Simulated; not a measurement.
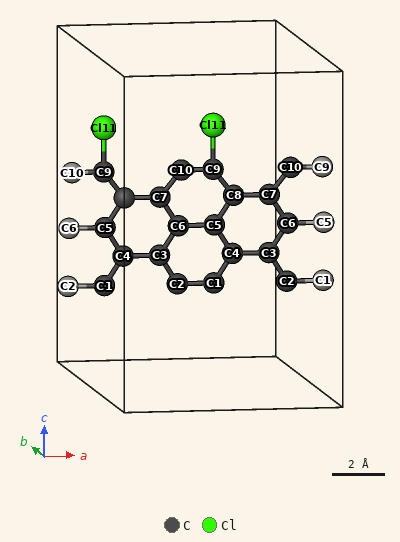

The starting structure (ball-and-stick view of the 2 repeat of the cell, with the vacuum cut short, seen slightly off an axis; neighbours outside the cell are drawn fainter; atoms are numbered from 1 in the order of the input). An atom can appear more than once, as a periodic image. Near neighbours in the periodic cell (some may lie outside the picture): C has 2 C at 1.24 to 1.42 Å; C has 3 C at 1.39 to 1.44 Å; C has 2 C at 1.24 to 1.39 Å and 1 Cl at 1.78 Å; Cl has 1 C at 1.78 Å.

## Run report: C10Cl, geometry relaxation (part 1 of 2)

System: C10Cl (slab, 11 atoms in the cell).
Method: DFT PBE, scalar-relativistic, plane waves, PAW, PAW set soft_1, no spin polarisation.

The structure derives from a Materials Project entry. The input holds or restrains some coordinates. Forces given for the steps count only the free coordinates. Figures and captions count atoms from 1; the log counts them from 0 in places.

The program's output
```
Engine: dft, x86_64-unknown-linux-gnu
Pseudopotentials: kind: paw
Pseudopotential: C, paw, valence charge 4, recommended cutoff 420 eV (normal), [file]
Pseudopotential: Cl, paw, valence charge 7, recommended cutoff 420 eV (normal), [file]
Functional definition: PBE
  parameter kappa = 0.804
  parameter beta = 0.06672455060314922
  exchange = pbe_x(kappa = kappa, mu = beta*pi^2/3)
  correlation = pbe_c(beta = beta)
Crystal: 11 atoms, lattice volume = 745.956 Å³
Basis set: ecut = 420 eV, 14525 PW (Γ), exchange–correlation on 60×120×288 points (8 copies of the dense FFT grid, shifted against one another)
Bands: 35, of which v1, the nominal top of the filled ones, is band 24 counted from 1 (23 counted from 0)
Symmetry: 1 space group operations
Space group: P1 (ITA 1), of the structure as read, at distance tolerance 9.1e-5 Å
k-points: 11 of 21 (time reversal used)
Non-local potential: C, projectors of the file, l = 0: 2, l = 1: 2, l = 2: 1
Non-local potential: Cl, projectors of the file, l = 0: 2, l = 1: 2, l = 2: 1
PAW form: soft (Blöchl's): semilocal exchange-correlation on the pseudo side does not see the compensation charge
PAW one-centre angular grid: C, 110 points (default); XC on 64 Gauss nodes
PAW one-centre angular grid: Cl, 110 points (default); XC on 64 Gauss nodes
Initial density: superposition of atomic densities (neutral atoms: chi_scale 0, normalization atom)
Initial wavefunctions: pseudopotential atomic-orbital guess
Functional: x = pbe(κ = 0.804, μ = 0.2195149727645171), c = pbe(β = 0.06672455060314922)
SCF iter   1: F=—  HF=-3586.553637 eV  |F-HF|=—  |Δ(HF+E_count)|=         —  Δρ=4.98e-2  dr2=3.24e1  ethr=3.10e-3  p=0.000 e·Å  D=2.06e-7 V/Å  ΔV_dip=-0.00 eV  dr2_dipole=4.63e0  V_vac-E_F(+/−)=7.71/7.71 eV  ⟨swp⟩=8.6  Hψ=2302  notcnv=0  defer=5
efield: sawtooth ramp at fractional position 0.8390 (placed from the atoms, in the widest stretch of the axis that holds none; the zero of the levels goes with the place), width 0.0400; the density the first Hamiltonian is built on has a dipole p = 0.000 e·Å; the dipole correction subtracts the counter field D = 2.06e-7 V/Å, which shifts the + side's vacuum level by -0.00 eV against the − side's; the planar-averaged density in the ramp window peaks in size at 3.0e-7 e/Å³
preconditioner: auto → LDOS  [metal: Δε(μ)=0.051 eV  Ē_g=12.857 eV  σ=0.100 eV  W_gap=0.28  n_scr=62 (ndim 8)  ℏωp=8.9 eV  f_vac=0.748  D(μ)=4.57/eV (n_scr^D=16)  β→1.0]
SCF iter   2: F=—  HF=-3580.293445 eV  |F-HF|=—  |Δ(HF+E_count)|=    6.26e0  Δρ=2.52e-2  dr2=5.61e0  ethr=3.10e-3  p=0.564 e·Å  D=1.37e-1 V/Å  ΔV_dip=-2.77 eV  dr2_dipole=7.90e-1  V_vac-E_F(+/−)=3.95/6.72 eV  ⟨swp⟩=4.8  Hψ=1166  notcnv=0  defer=56
SCF iter   3: F=—  HF=-3579.118092 eV  |F-HF|=—  |Δ(HF+E_count)|=    1.18e0  Δρ=7.87e-3  dr2=6.71e-1  ethr=3.10e-3  p=0.308 e·Å  D=7.47e-2 V/Å  ΔV_dip=-1.51 eV  dr2_dipole=6.42e-2  V_vac-E_F(+/−)=4.97/6.48 eV  ⟨swp⟩=3.1  Hψ=834  notcnv=0  defer=73
SCF iter   4: F=—  HF=-3579.069126 eV  |F-HF|=—  |Δ(HF+E_count)|=   4.90e-2  Δρ=3.96e-3  dr2=2.47e-1  ethr=1.43e-3  p=0.298 e·Å  D=7.22e-2 V/Å  ΔV_dip=-1.46 eV  dr2_dipole=5.36e-2  V_vac-E_F(+/−)=4.89/6.36 eV  ⟨swp⟩=2.0  Hψ=531  notcnv=0  defer=73
SCF iter   5: F=—  HF=-3579.063213 eV  |F-HF|=—  |Δ(HF+E_count)|=   5.91e-3  Δρ=1.97e-3  dr2=4.31e-2  ethr=5.25e-4  p=0.261 e·Å  D=6.34e-2 V/Å  ΔV_dip=-1.29 eV  dr2_dipole=3.51e-3  V_vac-E_F(+/−)=4.88/6.17 eV  ⟨swp⟩=2.5  Hψ=508  notcnv=0  defer=73
SCF iter   6: F=—  HF=-3579.067720 eV  |F-HF|=—  |Δ(HF+E_count)|=   4.51e-3  Δρ=1.05e-3  dr2=1.39e-2  ethr=9.18e-5  p=0.252 e·Å  D=6.11e-2 V/Å  ΔV_dip=-1.24 eV  dr2_dipole=3.11e-5  V_vac-E_F(+/−)=4.86/6.10 eV  ⟨swp⟩=3.5  Hψ=643  notcnv=0  defer=64
SCF iter   7: F=—  HF=-3579.067656 eV  |F-HF|=—  |Δ(HF+E_count)|=   6.44e-5  Δρ=8.47e-4  dr2=8.49e-3  ethr=2.95e-5  p=0.257 e·Å  D=6.23e-2 V/Å  ΔV_dip=-1.26 eV  dr2_dipole=5.47e-6  V_vac-E_F(+/−)=4.83/6.10 eV  ⟨swp⟩=1.5  Hψ=458  notcnv=0  defer=64
SCF iter   8: F=—  HF=-3579.067318 eV  |F-HF|=—  |Δ(HF+E_count)|=   3.38e-4  Δρ=6.27e-4  dr2=4.42e-3  ethr=1.81e-5  p=0.263 e·Å  D=6.39e-2 V/Å  ΔV_dip=-1.30 eV  dr2_dipole=1.85e-5  V_vac-E_F(+/−)=4.80/6.10 eV  ⟨swp⟩=1.3  Hψ=358  notcnv=0  defer=64
SCF iter   9: F=—  HF=-3579.066766 eV  |F-HF|=—  |Δ(HF+E_count)|=   5.52e-4  Δρ=4.33e-4  dr2=1.91e-3  ethr=9.41e-6  p=0.269 e·Å  D=6.52e-2 V/Å  ΔV_dip=-1.32 eV  dr2_dipole=2.13e-6  V_vac-E_F(+/−)=4.77/6.10 eV  ⟨swp⟩=2.5  Hψ=530  notcnv=0  defer=58
SCF iter  10: F=—  HF=-3579.066621 eV  |F-HF|=—  |Δ(HF+E_count)|=   1.45e-4  Δρ=2.53e-4  dr2=5.52e-4  ethr=4.06e-6  p=0.272 e·Å  D=6.59e-2 V/Å  ΔV_dip=-1.34 eV  dr2_dipole=5.08e-7  V_vac-E_F(+/−)=4.76/6.10 eV  ⟨swp⟩=2.4  Hψ=529  notcnv=0  defer=58
SCF iter  11: F=—  HF=-3579.066631 eV  |F-HF|=—  |Δ(HF+E_count)|=   1.01e-5  Δρ=1.65e-4  dr2=2.20e-4  ethr=1.17e-6  p=0.272 e·Å  D=6.59e-2 V/Å  ΔV_dip=-1.34 eV  dr2_dipole=2.41e-6  V_vac-E_F(+/−)=4.76/6.10 eV  ⟨swp⟩=2.3  Hψ=580  notcnv=0  defer=58
SCF iter  12: F=—  HF=-3579.066651 eV  |F-HF|=—  |Δ(HF+E_count)|=   1.99e-5  Δρ=9.91e-5  dr2=7.99e-5  ethr=4.68e-7  p=0.272 e·Å  D=6.59e-2 V/Å  ΔV_dip=-1.34 eV  dr2_dipole=1.59e-6  V_vac-E_F(+/−)=4.76/6.10 eV  ⟨swp⟩=2.5  Hψ=588  notcnv=0  defer=58
SCF iter  13: F=-3579.066696 eV  HF=-3579.066688 eV  |F-HF|=7.41e-6  |Δ(HF+E_count)|=   3.75e-5  Δρ=3.27e-5  dr2=9.36e-6  ethr=3.32e-8  p=0.272 e·Å  D=6.60e-2 V/Å  ΔV_dip=-1.34 eV  dr2_dipole=5.08e-8  V_vac-E_F(+/−)=4.76/6.10 eV  ⟨swp⟩=24.4  Hψ=3435  notcnv=0
SCF 1 converged in 13 iterations: F = -3579.066696 eV  dr2 = 9.36e-6
  greatest PAW one-centre occupation: 0.912 electrons in one spin orbital (limit 2), on the Cl atom at site 10 (counted from 0), in its partial waves of l = 0
relax step   1: F+E_penalty+E_count = -3579.06669567 eV  Δ(F+E_penalty+E_count) = +0.000e0 eV  max|allowed force component| = 1.367e0 eV/Å  Δτ_max = 0.0000 Å  (13 SCF iters, dr2 threshold 1.56e-5 eV, accepted)
Initial density: handed on by an earlier stage of this run
Initial wavefunctions: those handed on with the density
iter 1 solved again at ethr=5.39e-5 eV; its pass at ethr=3.10e-3 eV (dr2=2.53e-2 eV) is discarded
SCF iter   1: F=—  HF=-3579.097684 eV  |F-HF|=—  |Δ(HF+E_count)|=         —  Δρ=1.04e-3  dr2=2.55e-2  ethr=5.39e-5  p=0.272 e·Å  D=6.60e-2 V/Å  ΔV_dip=-1.34 eV  dr2_dipole=8.69e-3  V_vac-E_F(+/−)=4.79/6.13 eV  ⟨swp⟩=1.0  Hψ=1072  notcnv=0  defer=67
efield: sawtooth ramp at fractional position 0.8390 (handed on by an earlier solve), width 0.0400; the density the first Hamiltonian is built on has a dipole p = 0.272 e·Å; the dipole correction subtracts the counter field D = 6.60e-2 V/Å, which shifts the + side's vacuum level by -1.34 eV against the − side's; the planar-averaged density in the ramp window peaks in size at 5.0e-7 e/Å³
preconditioner: auto → LDOS  [metal: Δε(μ)=0.040 eV  Ē_g=12.387 eV  σ=0.100 eV  W_gap=0.22  n_scr=62 (ndim 8)  ℏωp=9.3 eV  f_vac=0.768  D(μ)=8.00/eV (n_scr^D=22)  β→1.0]
SCF iter   2: F=—  HF=-3579.096327 eV  |F-HF|=—  |Δ(HF+E_count)|=   1.36e-3  Δρ=5.91e-4  dr2=3.42e-3  ethr=5.39e-5  p=0.259 e·Å  D=6.29e-2 V/Å  ΔV_dip=-1.28 eV  dr2_dipole=9.72e-6  V_vac-E_F(+/−)=4.82/6.10 eV  ⟨swp⟩=2.3  Hψ=386  notcnv=0  defer=67
SCF iter   3: F=—  HF=-3579.096049 eV  |F-HF|=—  |Δ(HF+E_count)|=   2.78e-4  Δρ=3.53e-4  dr2=1.99e-3  ethr=7.28e-6  p=0.262 e·Å  D=6.35e-2 V/Å  ΔV_dip=-1.29 eV  dr2_dipole=3.85e-4  V_vac-E_F(+/−)=4.81/6.10 eV  ⟨swp⟩=2.0  Hψ=572  notcnv=0  defer=67
SCF iter   4: F=—  HF=-3579.095949 eV  |F-HF|=—  |Δ(HF+E_count)|=   1.00e-4  Δρ=2.00e-4  dr2=9.62e-4  ethr=4.22e-6  p=0.261 e·Å  D=6.32e-2 V/Å  ΔV_dip=-1.28 eV  dr2_dipole=2.43e-4  V_vac-E_F(+/−)=4.82/6.10 eV  ⟨swp⟩=1.0  Hψ=318  notcnv=0  defer=67
SCF iter   5: F=—  HF=-3579.095883 eV  |F-HF|=—  |Δ(HF+E_count)|=   6.55e-5  Δρ=1.50e-4  dr2=3.69e-4  ethr=2.05e-6  p=0.259 e·Å  D=6.28e-2 V/Å  ΔV_dip=-1.27 eV  dr2_dipole=4.29e-5  V_vac-E_F(+/−)=4.82/6.10 eV  ⟨swp⟩=1.4  Hψ=322  notcnv=0  defer=67
SCF iter   6: F=—  HF=-3579.095844 eV  |F-HF|=—  |Δ(HF+E_count)|=   3.89e-5  Δρ=1.25e-4  dr2=2.04e-4  ethr=7.85e-7  p=0.257 e·Å  D=6.25e-2 V/Å  ΔV_dip=-1.27 eV  dr2_dipole=1.85e-6  V_vac-E_F(+/−)=4.83/6.10 eV  ⟨swp⟩=1.7  Hψ=373  notcnv=0  defer=67
SCF iter   7: F=-3579.095796 eV  HF=-3579.095840 eV  |F-HF|=4.45e-5  |Δ(HF+E_count)|=   4.22e-6  Δρ=8.76e-5  dr2=8.26e-5  ethr=2.13e-7  p=0.257 e·Å  D=6.24e-2 V/Å  ΔV_dip=-1.27 eV  dr2_dipole=5.89e-8  V_vac-E_F(+/−)=4.83/6.10 eV  ⟨swp⟩=13.9  Hψ=2294  notcnv=0
SCF 2 converged in 7 iterations: F = -3579.095796 eV  dr2 = 8.26e-5
relax step   2: F+E_penalty+E_count = -3579.09579575 eV  Δ(F+E_penalty+E_count) = -2.910e-2 eV  max|allowed force component| = 9.615e-1 eV/Å  Δτ_max = 0.0252 Å  (7 SCF iters, dr2 threshold 1.00e-4 eV, accepted)
iter 1 solved again at ethr=3.46e-4 eV; its pass at ethr=3.10e-3 eV (dr2=1.63e-1 eV) is discarded
SCF iter   1: F=—  HF=-3579.142402 eV  |F-HF|=—  |Δ(HF+E_count)|=         —  Δρ=2.55e-3  dr2=1.66e-1  ethr=3.46e-4  p=0.257 e·Å  D=6.24e-2 V/Å  ΔV_dip=-1.27 eV  dr2_dipole=5.95e-2  V_vac-E_F(+/−)=4.92/6.18 eV  ⟨swp⟩=1.0  Hψ=1115  notcnv=0  defer=68
efield: sawtooth ramp at fractional position 0.8390 (handed on by an earlier solve), width 0.0400; the density the first Hamiltonian is built on has a dipole p = 0.257 e·Å; the dipole correction subtracts the counter field D = 6.24e-2 V/Å, which shifts the + side's vacuum level by -1.27 eV against the − side's; the planar-averaged density in the ramp window peaks in size at 4.8e-7 e/Å³
preconditioner: auto → LDOS  [metal: Δε(μ)=0.018 eV  Ē_g=12.333 eV  σ=0.100 eV  W_gap=0.10  n_scr=62 (ndim 8)  ℏωp=9.3 eV  f_vac=0.767  D(μ)=8.59/eV (n_scr^D=26)  β→1.0]
SCF iter   2: F=—  HF=-3579.133936 eV  |F-HF|=—  |Δ(HF+E_count)|=   8.47e-3  Δρ=1.66e-3  dr2=2.80e-2  ethr=3.46e-4  p=0.223 e·Å  D=5.41e-2 V/Å  ΔV_dip=-1.10 eV  dr2_dipole=1.86e-4  V_vac-E_F(+/−)=4.98/6.08 eV  ⟨swp⟩=2.0  Hψ=409  notcnv=0  defer=68
SCF iter   3: F=—  HF=-3579.131353 eV  |F-HF|=—  |Δ(HF+E_count)|=   2.58e-3  Δρ=8.24e-4  dr2=1.55e-2  ethr=5.96e-5  p=0.230 e·Å  D=5.58e-2 V/Å  ΔV_dip=-1.13 eV  dr2_dipole=4.47e-3  V_vac-E_F(+/−)=4.98/6.11 eV  ⟨swp⟩=2.0  Hψ=545  notcnv=0  defer=68
SCF iter   4: F=—  HF=-3579.130718 eV  |F-HF|=—  |Δ(HF+E_count)|=   6.35e-4  Δρ=5.59e-4  dr2=7.45e-3  ethr=3.30e-5  p=0.226 e·Å  D=5.49e-2 V/Å  ΔV_dip=-1.11 eV  dr2_dipole=1.72e-3  V_vac-E_F(+/−)=4.99/6.10 eV  ⟨swp⟩=1.2  Hψ=347  notcnv=0  defer=68
SCF iter   5: F=—  HF=-3579.130080 eV  |F-HF|=—  |Δ(HF+E_count)|=   6.38e-4  Δρ=4.65e-4  dr2=3.47e-3  ethr=1.59e-5  p=0.221 e·Å  D=5.37e-2 V/Å  ΔV_dip=-1.09 eV  dr2_dipole=3.18e-4  V_vac-E_F(+/−)=5.00/6.09 eV  ⟨swp⟩=1.0  Hψ=330  notcnv=0  defer=68
SCF iter   6: F=—  HF=-3579.129622 eV  |F-HF|=—  |Δ(HF+E_count)|=   4.58e-4  Δρ=4.05e-4  dr2=2.10e-3  ethr=7.37e-6  p=0.217 e·Å  D=5.25e-2 V/Å  ΔV_dip=-1.07 eV  dr2_dipole=2.59e-5  V_vac-E_F(+/−)=5.02/6.09 eV  ⟨swp⟩=1.2  Hψ=340  notcnv=0  defer=68
SCF iter   7: F=—  HF=-3579.129521 eV  |F-HF|=—  |Δ(HF+E_count)|=   1.00e-4  Δρ=2.92e-4  dr2=8.67e-4  ethr=4.46e-6  p=0.215 e·Å  D=5.23e-2 V/Å  ΔV_dip=-1.06 eV  dr2_dipole=1.94e-6  V_vac-E_F(+/−)=5.03/6.09 eV  ⟨swp⟩=2.1  Hψ=464  notcnv=0  defer=68
SCF iter   8: F=—  HF=-3579.129451 eV  |F-HF|=—  |Δ(HF+E_count)|=   7.03e-5  Δρ=1.90e-4  dr2=3.36e-4  ethr=1.84e-6  p=0.214 e·Å  D=5.20e-2 V/Å  ΔV_dip=-1.05 eV  dr2_dipole=1.53e-7  V_vac-E_F(+/−)=5.04/6.09 eV  ⟨swp⟩=2.5  Hψ=509  notcnv=0  defer=68
SCF iter   9: F=—  HF=-3579.129456 eV  |F-HF|=—  |Δ(HF+E_count)|=   5.00e-6  Δρ=1.34e-4  dr2=1.81e-4  ethr=7.15e-7  p=0.213 e·Å  D=5.17e-2 V/Å  ΔV_dip=-1.05 eV  dr2_dipole=2.82e-6  V_vac-E_F(+/−)=5.04/6.09 eV  ⟨swp⟩=1.0  Hψ=317  notcnv=0  defer=68
SCF iter  10: F=-3579.129478 eV  HF=-3579.129465 eV  |F-HF|=1.39e-5  |Δ(HF+E_count)|=   8.57e-6  Δρ=5.66e-5  dr2=2.14e-5  ethr=1.23e-7  p=0.212 e·Å  D=5.15e-2 V/Å  ΔV_dip=-1.04 eV  dr2_dipole=2.37e-7  V_vac-E_F(+/−)=5.05/6.09 eV  ⟨swp⟩=15.5  Hψ=2626  notcnv=0
SCF 3 converged in 10 iterations: F = -3579.129478 eV  dr2 = 2.14e-5
  greatest PAW one-centre occupation: 0.913 electrons in one spin orbital (limit 2), on the Cl atom at site 10 (counted from 0), in its partial waves of l = 0
relax step   3: F+E_penalty+E_count = -3579.12947846 eV  Δ(F+E_penalty+E_count) = -3.368e-2 eV  max|allowed force component| = 1.621e-1 eV/Å  Δτ_max = 0.0628 Å  (10 SCF iters, dr2 threshold 5.78e-5 eV, accepted)
SCF iter   1: F=—  HF=-3579.131323 eV  |F-HF|=—  |Δ(HF+E_count)|=         —  Δρ=6.70e-4  dr2=1.26e-2  ethr=2.19e-4  p=0.212 e·Å  D=5.15e-2 V/Å  ΔV_dip=-1.04 eV  dr2_dipole=4.56e-3  V_vac-E_F(+/−)=5.07/6.12 eV  ⟨swp⟩=2.2  Hψ=589  notcnv=0  defer=60
efield: sawtooth ramp at fractional position 0.8390 (handed on by an earlier solve), width 0.0400; the density the first Hamiltonian is built on has a dipole p = 0.212 e·Å; the dipole correction subtracts the counter field D = 5.15e-2 V/Å, which shifts the + side's vacuum level by -1.04 eV against the − side's; the planar-averaged density in the ramp window peaks in size at 4.6e-7 e/Å³
preconditioner: auto → LDOS  [metal: Δε(μ)=0.093 eV  Ē_g=12.342 eV  σ=0.100 eV  W_gap=0.42  n_scr=62 (ndim 8)  ℏωp=9.3 eV  f_vac=0.766  D(μ)=8.05/eV (n_scr^D=22)  β→1.0]
SCF iter   2: F=—  HF=-3579.130882 eV  |F-HF|=—  |Δ(HF+E_count)|=   4.41e-4  Δρ=4.32e-4  dr2=2.14e-3  ethr=2.68e-5  p=0.203 e·Å  D=4.92e-2 V/Å  ΔV_dip=-1.00 eV  dr2_dipole=7.86e-5  V_vac-E_F(+/−)=5.09/6.09 eV  ⟨swp⟩=1.0  Hψ=473  notcnv=0  defer=61
SCF iter   3: F=—  HF=-3579.130856 eV  |F-HF|=—  |Δ(HF+E_count)|=   2.55e-5  Δρ=2.07e-4  dr2=9.51e-4  ethr=4.54e-6  p=0.205 e·Å  D=4.97e-2 V/Å  ΔV_dip=-1.01 eV  dr2_dipole=2.78e-4  V_vac-E_F(+/−)=5.09/6.10 eV  ⟨swp⟩=2.0  Hψ=496  notcnv=0  defer=61
SCF iter   4: F=—  HF=-3579.130843 eV  |F-HF|=—  |Δ(HF+E_count)|=   1.30e-5  Δρ=1.43e-4  dr2=4.23e-4  ethr=2.02e-6  p=0.204 e·Å  D=4.95e-2 V/Å  ΔV_dip=-1.00 eV  dr2_dipole=8.29e-5  V_vac-E_F(+/−)=5.09/6.09 eV  ⟨swp⟩=1.0  Hψ=316  notcnv=0  defer=61
SCF iter   5: F=—  HF=-3579.130808 eV  |F-HF|=—  |Δ(HF+E_count)|=   3.50e-5  Δρ=1.26e-4  dr2=2.21e-4  ethr=9.00e-7  p=0.203 e·Å  D=4.92e-2 V/Å  ΔV_dip=-1.00 eV  dr2_dipole=1.11e-5  V_vac-E_F(+/−)=5.10/6.09 eV  ⟨swp⟩=1.0  Hψ=316  notcnv=0  defer=61
SCF iter   6: F=—  HF=-3579.130784 eV  |F-HF|=—  |Δ(HF+E_count)|=   2.46e-5  Δρ=1.08e-4  dr2=1.50e-4  ethr=4.71e-7  p=0.202 e·Å  D=4.89e-2 V/Å  ΔV_dip=-0.99 eV  dr2_dipole=1.54e-6  V_vac-E_F(+/−)=5.10/6.09 eV  ⟨swp⟩=1.4  Hψ=320  notcnv=0  defer=61
SCF iter   7: F=—  HF=-3579.130778 eV  |F-HF|=—  |Δ(HF+E_count)|=   5.65e-6  Δρ=7.19e-5  dr2=5.19e-5  ethr=3.19e-7  p=0.201 e·Å  D=4.88e-2 V/Å  ΔV_dip=-0.99 eV  dr2_dipole=5.82e-7  V_vac-E_F(+/−)=5.10/6.09 eV  ⟨swp⟩=2.4  Hψ=481  notcnv=0  defer=61
SCF iter   8: F=—  HF=-3579.130777 eV  |F-HF|=—  |Δ(HF+E_count)|=   1.37e-6  Δρ=4.80e-5  dr2=2.25e-5  ethr=1.10e-7  p=0.201 e·Å  D=4.87e-2 V/Å  ΔV_dip=-0.99 eV  dr2_dipole=5.34e-7  V_vac-E_F(+/−)=5.10/6.09 eV  ⟨swp⟩=2.3  Hψ=513  notcnv=0  defer=61
SCF iter   9: F=—  HF=-3579.130780 eV  |F-HF|=—  |Δ(HF+E_count)|=   3.13e-6  Δρ=2.94e-5  dr2=8.64e-6  ethr=4.78e-8  p=0.201 e·Å  D=4.87e-2 V/Å  ΔV_dip=-0.99 eV  dr2_dipole=1.43e-7  V_vac-E_F(+/−)=5.11/6.09 eV  ⟨swp⟩=1.0  Hψ=316  notcnv=0  defer=61
SCF iter  10: F=-3579.130784 eV  HF=-3579.130782 eV  |F-HF|=1.92e-6  |Δ(HF+E_count)|=   2.30e-6  Δρ=1.31e-5  dr2=1.47e-6  ethr=3.50e-9  p=0.201 e·Å  D=4.87e-2 V/Å  ΔV_dip=-0.99 eV  dr2_dipole=1.05e-7  V_vac-E_F(+/−)=5.11/6.09 eV  ⟨swp⟩=13.4  Hψ=2262  notcnv=0
SCF 4 converged in 10 iterations: F = -3579.130784 eV  dr2 = 1.47e-6
relax step   4: F+E_penalty+E_count = -3579.13078404 eV  Δ(F+E_penalty+E_count) = -1.306e-3 eV  max|allowed force component| = 6.458e-3 eV/Å  Δτ_max = 0.0156 Å  (10 SCF iters, dr2 threshold 1.64e-6 eV, accepted)
iter 1 solved again at ethr=3.13e-9 eV; its pass at ethr=3.10e-3 eV (dr2=1.47e-6 eV) is discarded
```

Timing: the PBE relaxation behind this (11 atoms in its input) took 79 s (wall time) on 2 threads of Intel Xeon Platinum 8259CL (Skylake/Cascade Lake), with a peak memory of 0.96 GiB. The command was `dft run input.yaml --threads 2 --pin off --max-ram 6144MiB --backend cpu --events-out ev --progress --plain --runs-dir out`. The host was shared, and the program was a development build.
